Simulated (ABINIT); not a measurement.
## Single-point calculation, with input and output: CuPd

CuPd (2 atoms in the cell), computed with Kohn-Sham DFT of a periodic cell, PBEsol, PseudoDojo NC SR PBEsol v0.4.1 standard, no spin polarisation (ABINIT 10.8.3).

The structure derives from an entry of the Crystallography Open Database.

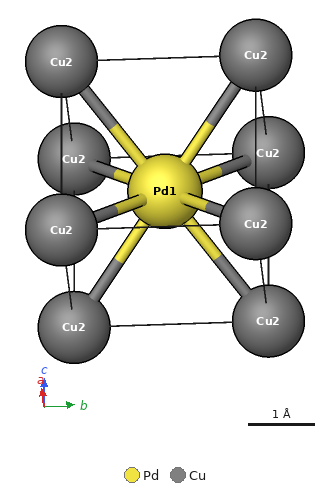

Figure 1. The structure as given in the input (ball-and-stick view of the cell of the calculation, seen at an oblique angle; atoms are numbered from 1 in the order of the input). An atom can appear more than once, as a periodic image. Near neighbours in the periodic cell (some may lie outside the picture): Pd has 8 Cu at 2.59 Å; Cu has 8 Pd at 2.59 Å.

## The input
```
pp_dirpath "./"
pseudos "Pd.upf, Cu.upf"

acell 5.6465016604 5.6465016604 5.6465016604
rprim
     1.0000000000     0.0000000000     0.0000000000
     0.0000000000     1.0000000000     0.0000000000
     0.0000000000     0.0000000000     1.0000000000
ntypat 2
znucl 46 29
natom 2
typat 1 2
xred
     0.5000000000     0.5000000000     0.5000000000
     0.0000000000     0.0000000000     0.0000000000

ecut 1142.878222 eV

kptopt 1
ngkpt 7 7 7
nshiftk 1
shiftk 0.0 0.0 0.0

ixc -116133

nband 23
occopt 3
tsmear 0.05 eV

nstep 100
tolvrs 1.0e-10

iomode 3
prtwf 0
prtden 0
prteig 0
prtebands 0
enunit 2
```

Command:
```bash
mpirun --bind-to none -np 4 abinit run.abi > log 2>&1
```

## Log
```
.Version 10.8.3 of ABINIT
 Symmetries : space group Pm -3 m (#221); Bravais cP (primitive cubic)
================================================================================
 Values of the parameters that define the memory need of the present run
     intxc =       0    ionmov =       0      iscf =       7    lmnmax =       6
     lnmax =       6     mgfft =      36  mpssoang =       3    mqgrid =    3001
     natom =       2  nloc_mem =       1    nspden =       1   nspinor =       1
    nsppol =       1      nsym =      48    n1xccc =    2501    ntypat =       2
    occopt =       3   xclevel =       2
       mpw =        2363          nfft =       46656          nkpt =          20
================================================================================
================================================================================

--------------------------------------------------------------------------------
------------- Echo of variables that govern the present computation ------------
--------------------------------------------------------------------------------
 -outvars: echo values of preprocessed input variables --------
            acell      5.6465016604E+00  5.6465016604E+00  5.6465016604E+00 Bohr
              amu      1.06420000E+02  6.35460000E+01
             ecut      4.20000000E+01 Hartree
           enunit           2
              ixc     -116133
         kptrlatt        7    0    0      0    7    0      0    0    7
          kptrlen      3.95255116E+01
            natom           2
            nband          23
            ngfft          36      36      36
             nkpt          20
            nstep         100
             nsym          48
           ntypat           2
           occopt           3
           prtden           0
        prtebands           0
           prteig           0
            prtwf           0
          spgroup         221
           tolvrs      1.00000000E-10
           tsmear      1.83746611E-03 Hartree
            typat      1  2
           xangst      1.4939999990E+00  1.4939999990E+00  1.4939999990E+00
                       0.0000000000E+00  0.0000000000E+00  0.0000000000E+00
            xcart      2.8232508302E+00  2.8232508302E+00  2.8232508302E+00
                       0.0000000000E+00  0.0000000000E+00  0.0000000000E+00
             xred      5.0000000000E-01  5.0000000000E-01  5.0000000000E-01
                       0.0000000000E+00  0.0000000000E+00  0.0000000000E+00
            znucl       46.00000   29.00000

================================================================================

 chkinp: Checking input parameters for consistency.

================================================================================
== DATASET  1 ==================================================================

--- !DatasetInfo
iteration_state: {dtset: 1, }
dimensions: {natom: 2, nkpt: 20, mband: 23, nsppol: 1, nspinor: 1, nspden: 1, mpw: 2363, }
cutoff_energies: {ecut:  42.0, pawecutdg:  -1.0, }
electrons: {nelect:   3.70000000E+01, charge:   0.00000000E+00, occopt:   3.00000000E+00, tsmear:   1.83746611E-03, }
meta: {optdriver: 0, ionmov: 0, optcell: 0, iscf: 7, paral_kgb: 0, }
...

 Real(R)+Recip(G) space primitive vectors, cartesian coordinates (Bohr,Bohr^-1):
 R(1)=  5.6465017  0.0000000  0.0000000  G(1)=  0.1771008  0.0000000  0.0000000
 R(2)=  0.0000000  5.6465017  0.0000000  G(2)=  0.0000000  0.1771008  0.0000000
 R(3)=  0.0000000  0.0000000  5.6465017  G(3)=  0.0000000  0.0000000  0.1771008
 Unit cell volume ucvol=  1.8002731E+02 bohr^3
 Angles (23,13,12)=  9.00000000E+01  9.00000000E+01  9.00000000E+01 degrees

 getcut: wavevector=  0.0000  0.0000  0.0000  ngfft=  36  36  36
         ecut(hartree)=     42.000   => boxcut(ratio)=   2.18541

--- Pseudopotential description ------------------------------------------------
- pspini: atom type   1  psp file is ./Pd.upf
12 -116133 2 -1 1238                          pspcod,pspxc,lmax,lloc,mmax
     nproj     2     2     2

- pspini: atom type   2  psp file is ./Cu.upf
12 -116133 2 -1 1492                          pspcod,pspxc,lmax,lloc,mmax
     nproj     2     2     2

   1.76887752E+03                                ecore*ucvol(ha*bohr**3)
--------------------------------------------------------------------------------

================================================================================

--- !BeginCycle
iteration_state: {dtset: 1, }
solver: {iscf: 7, nstep: 100, nline: 4, wfoptalg: 0, }
tolerances: {tolvrs: 1.00E-10, }
...

     iter   Etot(hartree)      deltaE(h)  residm     vres2
 ETOT  1  -323.74383814588    -3.237E+02 3.017E-01 5.662E+02
 ETOT  2  -323.83770578927    -9.387E-02 1.044E-02 1.610E+03
 ETOT  3  -324.31596128853    -4.783E-01 6.919E-03 3.734E+01
 ETOT  4  -324.31983134541    -3.870E-03 7.345E-03 3.663E+01
 ETOT  5  -324.31439794942     5.433E-03 1.065E-03 6.300E+01
 ETOT  6  -324.32767768688    -1.328E-02 7.151E-04 2.804E-01
 ETOT  7  -324.32772457463    -4.689E-05 4.585E-04 5.007E-02
 ETOT  8  -324.32773440383    -9.829E-06 2.705E-04 4.575E-03
 ETOT  9  -324.32773541794    -1.014E-06 1.855E-04 3.410E-05
 ETOT 10  -324.32773542727    -9.330E-09 1.070E-04 7.487E-07
 ETOT 11  -324.32773542756    -2.874E-10 7.192E-05 1.808E-09
 ETOT 12  -324.32773542753     2.370E-11 4.136E-05 2.937E-11

 At SCF step   12       vres2   =  2.94E-11 < tolvrs=  1.00E-10 =>converged.

 Cartesian components of stress tensor (hartree/bohr^3)
  sigma(1 1)=  1.91758953E-04  sigma(3 2)=  0.00000000E+00
  sigma(2 2)=  1.91758953E-04  sigma(3 1)=  0.00000000E+00
  sigma(3 3)=  1.91758953E-04  sigma(2 1)=  0.00000000E+00

--- !ResultsGS
iteration_state: {dtset: 1, }
comment   : Summary of ground state results
lattice_vectors:
- [  5.6465017,   0.0000000,   0.0000000, ]
- [  0.0000000,   5.6465017,   0.0000000, ]
- [  0.0000000,   0.0000000,   5.6465017, ]
lattice_lengths: [   5.64650,    5.64650,    5.64650, ]
lattice_angles: [ 90.000,  90.000,  90.000, ] # degrees, (23, 13, 12)
lattice_volume:   1.8002731E+02
convergence: {deltae:  2.370E-11, res2:  2.937E-11, residm:  4.136E-05, diffor: null, }
etotal    :  -3.24327735E+02
entropy   :   0.00000000E+00
fermie    :   3.97007584E-01
cartesian_stress_tensor: # hartree/bohr^3
- [  1.91758953E-04,   0.00000000E+00,   0.00000000E+00, ]
- [  0.00000000E+00,   1.91758953E-04,   0.00000000E+00, ]
- [  0.00000000E+00,   0.00000000E+00,   1.91758953E-04, ]
pressure_GPa:  -5.6417E+00
xred      :
- [  5.0000E-01,   5.0000E-01,   5.0000E-01, Pd]
- [  0.0000E+00,   0.0000E+00,   0.0000E+00, Cu]
cartesian_forces: # hartree/bohr
- [ -0.00000000E+00,  -0.00000000E+00,  -0.00000000E+00, ]
- [ -0.00000000E+00,  -0.00000000E+00,  -0.00000000E+00, ]
force_length_stats: {min:   0.00000000E+00, max:   0.00000000E+00, mean:   0.00000000E+00, }
...

 Integrated electronic density in atomic spheres:
 ------------------------------------------------
 Atom  Sphere_radius  Integrated_density
    1        2.00000         15.26889411
    2        2.00000         17.33512179
================================================================================

 ----iterations are completed or convergence reached----

 Mean square residual over all n,k,spin=   14.348E-08; max=  41.361E-06
 reduced coordinates (array xred) for    2 atoms
       0.500000000000      0.500000000000      0.500000000000
       0.000000000000      0.000000000000      0.000000000000
 rms dE/dt=  0.0000E+00; max dE/dt=  0.0000E+00; dE/dt below (all hartree)
    1       0.000000000000      0.000000000000      0.000000000000
    2       0.000000000000      0.000000000000      0.000000000000

 cartesian coordinates (angstrom) at end:
    1      1.49399999899127     1.49399999899127     1.49399999899127
    2      0.00000000000000     0.00000000000000     0.00000000000000

 cartesian forces (hartree/bohr) at end:
    1     -0.00000000000000    -0.00000000000000    -0.00000000000000
    2     -0.00000000000000    -0.00000000000000    -0.00000000000000
 frms,max,avg= 0.0000000E+00 0.0000000E+00   0.000E+00  0.000E+00  0.000E+00 h/b

 cartesian forces (eV/Angstrom) at end:
    1     -0.00000000000000    -0.00000000000000    -0.00000000000000
    2     -0.00000000000000    -0.00000000000000    -0.00000000000000
 frms,max,avg= 0.0000000E+00 0.0000000E+00   0.000E+00  0.000E+00  0.000E+00 e/A
 length scales=  5.646501660400  5.646501660400  5.646501660400 bohr
              =  2.987999997983  2.987999997983  2.987999997983 angstroms
 Fermi (or HOMO) energy (hartree) =   0.39701   Average Vxc (hartree)=  -0.50550
 Eigenvalues (hartree) for nkpt=  20  k points:
 kpt#   1, nband= 23, wtk=  0.00292, kpt=  0.0000  0.0000  0.0000 (reduced coord)
  -3.69699   -2.67864   -2.13720   -2.13720   -2.13720   -1.41898   -1.41898   -1.41898
   0.10954    0.23210    0.23210    0.30908    0.30908    0.30908    0.35906    0.35906
   0.39394    0.39394    0.39394    0.72470    0.72470    0.72470    0.98492
      occupation numbers for kpt#   1
   2.00000    2.00000    2.00000    2.00000    2.00000    2.00000    2.00000    2.00000
   2.00000    2.00000    2.00000    2.00000    2.00000    2.00000    2.00000    2.00000
   1.68321    1.68321    1.68321    0.00000    0.00000    0.00000    0.00000
 prteigrs : prtvol=0 or 1, do not print more k-points.

 Fermi (or HOMO) energy (eV) =  10.80313   Average Vxc (eV)= -13.75529
 Eigenvalues (   eV  ) for nkpt=  20  k points:
 kpt#   1, nband= 23, wtk=  0.00292, kpt=  0.0000  0.0000  0.0000 (reduced coord)
-100.60018  -72.88942  -58.15612  -58.15612  -58.15612  -38.61241  -38.61241  -38.61241
   2.98071    6.31582    6.31582    8.41048    8.41048    8.41048    9.77046    9.77046
  10.71962   10.71962   10.71962   19.72004   19.72004   19.72004   26.80092
 prteigrs : prtvol=0 or 1, do not print more k-points.

--- !EnergyTerms
iteration_state     : {dtset: 1, }
comment             : Components of total free energy in Hartree
kinetic             :  1.32495578902634E+02
hartree             :  8.38183284846374E+01
xc                  : -4.36042811595864E+01
Ewald energy        : -2.20674067486848E+02
psp_core            :  9.82560681402978E+00
local_psp           : -2.53823360620392E+02
non_local_psp       : -3.23648924727421E+01
internal            : -3.24327087538267E+02
'-kT*entropy'       : -6.47889264899999E-04
total_energy        : -3.24327735427532E+02
total_energy_eV     : -8.82540727900291E+03
band_energy         : -2.75162308198331E+01
...

 Cartesian components of stress tensor (hartree/bohr^3)
  sigma(1 1)=  1.91758953E-04  sigma(3 2)=  0.00000000E+00
  sigma(2 2)=  1.91758953E-04  sigma(3 1)=  0.00000000E+00
  sigma(3 3)=  1.91758953E-04  sigma(2 1)=  0.00000000E+00

-Cartesian components of stress tensor (GPa)         [Pressure= -5.6417E+00 GPa]
- sigma(1 1)=  5.64174317E+00  sigma(3 2)=  0.00000000E+00
- sigma(2 2)=  5.64174317E+00  sigma(3 1)=  0.00000000E+00
- sigma(3 3)=  5.64174317E+00  sigma(2 1)=  0.00000000E+00

== END DATASET(S) ==============================================================
================================================================================

 -outvars: echo values of variables after computation  --------
            acell      5.6465016604E+00  5.6465016604E+00  5.6465016604E+00 Bohr
           etotal     -3.2432773543E+02
            fcart     -0.0000000000E+00 -0.0000000000E+00 -0.0000000000E+00
                      -0.0000000000E+00 -0.0000000000E+00 -0.0000000000E+00
           strten      1.9175895278E-04  1.9175895278E-04  1.9175895278E-04
                       0.0000000000E+00  0.0000000000E+00  0.0000000000E+00
           xangst      1.4939999990E+00  1.4939999990E+00  1.4939999990E+00
                       0.0000000000E+00  0.0000000000E+00  0.0000000000E+00
             xred      5.0000000000E-01  5.0000000000E-01  5.0000000000E-01
                       0.0000000000E+00  0.0000000000E+00  0.0000000000E+00
 Calculation completed.
```

## Results in brief

```csv
quantity,value
outcome,converged
space group (tolerance 0.01 Å),Pm-3m (221)
electrons treated,37
free energy,−8825.4073 eV
Fermi energy,10.803 eV
gap on the k-point mesh,none (metallic)
pressure,−5.64 GPa
largest force (length of the vector),under 0.001 eV/Å
hardware,"4 threads of Intel Xeon (Granite Rapids), 16 GiB of memory available, shared host"
wall time,7.7 s (CPU time 30 s)
peak memory,0.28 GiB
```

## Remarks

The cell is under a tension of 5.6 GPa at this level, so it is not at its equilibrium volume.
